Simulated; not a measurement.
# The cluster Sr₂O₃: a spread of methods and bases

How do the results and run time of the cluster Sr₂O₃ respond when the settings are drawn wide?

Computed with an electronic-structure code, Gaussian basis. Level: the settings change from run to run.

4 further runs of the same task are left out: 4 set aside as unsound or not needed. Runs told in other sessions of the task aren't counted.

## Step 1: The molecule

The structure was relaxed beforehand with PBE0-D4/def2-SVP. Sr takes a core potential in def2 sets; no spin-orbit term is included.

5 atoms, charge 0, spin multiplicity 1.

Atoms are counted from 1 here; the program's logs count them from 0.

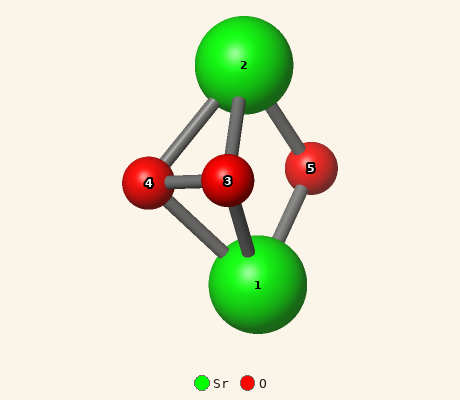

The structure; strontium green, oxygen red; atoms are numbered from 1 in the order of the file.

## Step 2: HSE06/def2-SVP

Options: atoms shaken by 0.08 Å.

Input file in.yaml:

```yaml
crystal:
  periodic: [false, false, false]
  atoms:
    - {symbol: Sr, position_ang: [-1.085231, 0.361287, -1.183887]}
    - {symbol: Sr, position_ang: [0.671945, -0.114013, 1.424111]}
    - {symbol: O, position_ang: [1.085699, -0.032932, -0.770119]}
    - {symbol: O, position_ang: [0.497376, -1.238444, -0.361523]}
    - {symbol: O, position_ang: [-1.109427, 0.889728, 0.954391]}
basis:
  gaussian: {orbitals: def2-SVP}
hamiltonian: {xc: {name: HSE06}}
```

Command:

```sh
dft run in.yaml --threads 4 --pin off --events-out ev --progress --plain --max-ram 3916MiB
```

Standard output:

```text
Functional definition: HSE06
  name "HSE06"
  cite "Heyd, Scuseria & Ernzerhof, J. Chem. Phys. 118, 8207 (2003) doi:10.1063/1.1564060"
  cite "Krukau, Vydrov, Izmaylov & Scuseria, J. Chem. Phys. 125, 224106 (2006) doi:10.1063/1.2404663"
  cite "Heyd & Scuseria, J. Chem. Phys. 120, 7274 (2004) doi:10.1063/1.1668634"
  cite "Ernzerhof & Perdew, J. Chem. Phys. 109, 3313 (1998) doi:10.1063/1.476928"
  cite "Perdew, Burke & Ernzerhof, Phys. Rev. Lett. 77, 3865 (1996) doi:10.1103/PhysRevLett.77.3865"
  parent pbe
  parameter a = 0.25
  parameter omega = 0.11/bohr
  # The whole range is PBE's own exchange, as in plane waves. The composition of these papers is wPBEh.
  exchange = pbe_x - a*pbe_x_sr(omega) + a*exact_x_sr(omega)
  correlation = pbe_c
991 factors; their error is unknown
127 factors; integrals over basis functions are off by at most 2.2e-6 eV
mean field evaluation 1: about -7783.2765 eV, gradient 9.2e1 eV
mean field evaluation 2: about -7460.0327 eV, gradient 2.5e2 eV
mean field evaluation 4: about -7799.1950 eV, gradient 3.1e1 eV
mean field evaluation 8: about -7801.3402 eV, gradient 1.0e-1 eV
mean field evaluation 16: about -7801.3366 eV, gradient 1.3e-4 eV
mean field -7801.33656906 eV, -286.6938309773 hartree, gradient 1.2e-5 eV, S^2 0.000000; 0 other end points of the search recorded, 0 dependent functions left out
reference -7801.33662582 eV, -286.6938330630 hartree; 22, 22 occupied and 66, 66 virtual orbitals, 991 factors
Total energy: -7801.33662582 eV, -286.6938330630 hartree
```

Wall time 1.2 s (4 threads of Arm Neoverse V2, shared host).

## Step 3: revPBE/def2-TZVP

Set apart from the defaults: coordinates scaled by 1.05, the search for lower states set to off.

Input file in.yaml:

```yaml
crystal:
  periodic: [false, false, false]
  atoms:
    - {symbol: Sr, position_ang: [-1.140066, 0.341794, -1.260688]}
    - {symbol: Sr, position_ang: [0.699053, 0.010808, 1.586502]}
    - {symbol: O, position_ang: [1.232352, -0.018239, -0.798285]}
    - {symbol: O, position_ang: [0.448094, -1.326162, -0.443338]}
    - {symbol: O, position_ang: [-1.239423, 0.991799, 0.915809]}
basis:
  gaussian: {orbitals: def2-TZVP}
hamiltonian: {xc: {name: revPBE}}
scf: {lower_state_search: off}
```

The command is unchanged.

Standard output:

```text
Functional definition: revPBE
  name "revPBE"
  cite "Zhang & Yang, Phys. Rev. Lett. 80, 890 (1998) doi:10.1103/PhysRevLett.80.890"
  cite "Perdew, Burke & Ernzerhof, Phys. Rev. Lett. 77, 3865 (1996) doi:10.1103/PhysRevLett.77.3865"
  parameter kappa = 1.245
  parameter beta = 0.06672455060314922
  exchange = pbe_x(kappa = kappa, mu = beta*pi^2/3)
  correlation = pbe_c(beta = beta)
these checks for a lower state are left out or cut short: stability, starts, cluster_reference, orbital_swaps, neighbouring_geometries, increment
1079 factors; their error is unknown
mean field evaluation 1: about -7791.8159 eV, gradient 1.1e2 eV
mean field evaluation 2: about -7193.4141 eV, gradient 3.6e2 eV
mean field evaluation 4: about -7752.8334 eV, gradient 1.5e2 eV
mean field evaluation 8: about -7816.6035 eV, gradient 2.3e-1 eV
mean field -7816.60383761 eV, -287.2548927479 hartree, gradient 2.6e-6 eV, S^2 0.000000; 0 other end points of the search recorded, 0 dependent functions left out
reference -7816.60391172 eV, -287.2548954714 hartree; 22, 22 occupied and 137, 137 virtual orbitals, 1079 factors
Total energy: -7816.60391172 eV, -287.2548954714 hartree
Checks for a lower state left out: stability, starts, cluster_reference, orbital_swaps, neighbouring_geometries, increment
```

Wall time 1.1 s (4 threads of Arm Neoverse V2, shared host).

## Step 4: wB97X/def2-mTZVPP

This run has multiplicity 3, a grid of angular degree 23.

Input file in.yaml:

```yaml
crystal:
  periodic: [false, false, false]
  atoms:
    - {symbol: Sr, position_ang: [-1.085777, 0.325518, -1.200655]}
    - {symbol: Sr, position_ang: [0.665765, 0.010294, 1.510954]}
    - {symbol: O, position_ang: [1.173668, -0.017370, -0.760271]}
    - {symbol: O, position_ang: [0.426756, -1.263012, -0.422226]}
    - {symbol: O, position_ang: [-1.180403, 0.944571, 0.872199]}
basis:
  gaussian: {orbitals: def2-mTZVPP, final_grid: {core_spheres: 8, valence_spheres: 7, degree: 23}}
magnetization: {spin_polarized: true, initial_magnetization: 2}
hamiltonian: {xc: {name: wB97X}}
```

Same command.

Standard output:

```text
Functional definition: wB97X
  name "wB97X"
  cite "Chai & Head-Gordon, J. Chem. Phys. 128, 084106 (2008) doi:10.1063/1.2834918"
  cite "Becke, J. Chem. Phys. 107, 8554 (1997) doi:10.1063/1.475007"
  parameter omega = 0.3/bohr
  parameter cx = 0.157706
  parameter cx1 = 0.726479
  parameter cx2 = 1.04760
  parameter cx3 = -5.70635
  parameter cx4 = 13.2794
  parameter css1 = -4.33879
  parameter css2 = 18.2308
  parameter css3 = -31.7430
  parameter css4 = 17.2901
  parameter cos1 = 2.37031
  parameter cos2 = -11.3995
  parameter cos3 = 6.58405
  parameter cos4 = -3.78132
  # The coefficients of nought are those of the uniform gas.
  exchange = spin_sum(e_x_unif_sr(omega)*poly(b97_u_x, 1 - cx, cx1, cx2, cx3, cx4)) + cx*exact_x_sr(omega)
      + exact_x_lr(omega)
  correlation = spin_sum(e_c_pw_same_spin*poly(b97_u_same, 1, css1, css2, css3, css4))
      + integral(e_c_pw_opposite_spin*poly(b97_u_opposite, 1, cos1, cos2, cos3, cos4))
1079 factors; their error is unknown
393 factors; integrals over basis functions are off by at most 2.3e-5 eV
mean field evaluation 1: about -7792.6382 eV, gradient 7.0e1 eV
mean field evaluation 2: about -7568.7676 eV, gradient 1.5e2 eV
mean field evaluation 4: about -7809.9591 eV, gradient 1.9e1 eV
mean field evaluation 8: about -7811.8202 eV, gradient 7.2e-1 eV
mean field evaluation 16: about -7811.8522 eV, gradient 8.9e-3 eV
mean field evaluation 32: about -7811.8522 eV, gradient 4.4e-4 eV
mean field evaluation 64: about -7812.4043 eV, gradient 4.2e-1 eV
mean field -7812.50660566 eV, -287.1043222508 hartree, gradient 9.6e-6 eV, S^2 2.017930; 6 other end points of the search recorded, 0 dependent functions left out
reference -7812.50660997 eV, -287.1043224091 hartree; 23, 21 occupied and 115, 117 virtual orbitals, 1079 factors
Total energy: -7812.50660997 eV, -287.1043224091 hartree
```

Wall time 18 s (4 threads of Arm Neoverse V2, shared host); peak memory 0.63 GiB.

⟨S²⟩ 2.018.

## Step 5: PBE0/def2-TZVPP

Options: atoms shaken by 0.08 Å, D4 dispersion.

Input file in.yaml:

```yaml
crystal:
  periodic: [false, false, false]
  atoms:
    - {symbol: Sr, position_ang: [-1.165422, 0.291157, -1.235050]}
    - {symbol: Sr, position_ang: [0.754945, 0.067458, 1.504565]}
    - {symbol: O, position_ang: [1.149980, -0.026017, -0.805431]}
    - {symbol: O, position_ang: [0.469382, -1.361175, -0.411092]}
    - {symbol: O, position_ang: [-1.191783, 0.942119, 0.953640]}
basis:
  gaussian: {orbitals: def2-TZVPP}
hamiltonian: {xc: {name: PBE0}, dispersion: d4}
```

The command is unchanged.

Standard output:

```text
Functional definition: PBE0
  name "PBE0"
  cite "Adamo & Barone, J. Chem. Phys. 110, 6158 (1999) doi:10.1063/1.478522"
  cite "Perdew, Burke & Ernzerhof, Phys. Rev. Lett. 77, 3865 (1996) doi:10.1103/PhysRevLett.77.3865"
  parent pbe
  parameter a = 0.25
  parameter kappa = 0.804
  parameter beta = 0.06672455060314922
  exchange = (1 - a)*pbe_x(kappa = kappa, mu = beta*pi^2/3) + a*exact_x
  correlation = pbe_c(beta = beta)
941 factors; their error is unknown
mean field evaluation 1: about -7789.9929 eV, gradient 1.0e2 eV
mean field evaluation 2: about -7469.3143 eV, gradient 2.6e2 eV
mean field evaluation 4: about -7808.5688 eV, gradient 2.5e1 eV
mean field evaluation 8: about -7809.8206 eV, gradient 7.6e-1 eV
mean field evaluation 16: about -7809.8730 eV, gradient 2.1e-4 eV
mean field -7809.87297118 eV, -287.0075379689 hartree, gradient 5.5e-5 eV, S^2 0.000000; 0 other end points of the search recorded, 0 dependent functions left out
reference -7809.87302363 eV, -287.0075398964 hartree; 22, 22 occupied and 151, 151 virtual orbitals, 941 factors
Total energy: -7809.98193860 eV, -287.0115424475 hartree
```

Wall time 1.9 s (4 threads of Arm Neoverse V2, shared host).

## Step 6: The runs in one table

```csv
level,charge,multiplicity,geometry,functions,energy (eV),time
HSE06/def2-SVP,0,1,shaken,88,-7801.337,1.2 s
revPBE/def2-TZVP,0,1,scaled,159,-7816.604,1.1 s
wB97X/def2-mTZVPP,0,3,relaxed,138,-7812.507,18 s
PBE0/def2-TZVPP,0,1,shaken,173,-7809.982,1.9 s
```

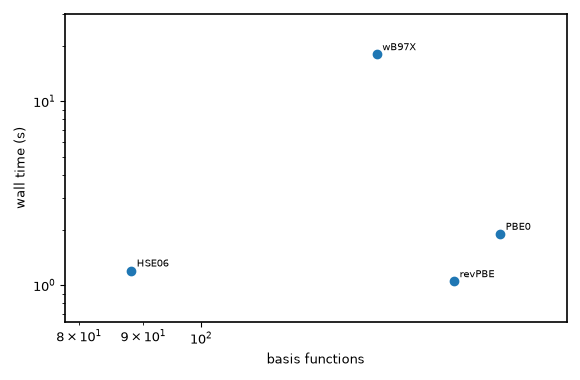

Wall time against the number of basis functions (shared host).

## Step 7: Results

```
quantity                    value
    runs                        4
quickest  revPBE/def2-TZVP, 1.1 s
 slowest  wB97X/def2-mTZVPP, 18 s
```

In words: The runs differ in state or geometry as well as level, so their energies can't be set against each other. Run time spans a factor of 17, from revPBE/def2-TZVP to wB97X/def2-mTZVPP. The jobs differ in tasks and options as well as level.
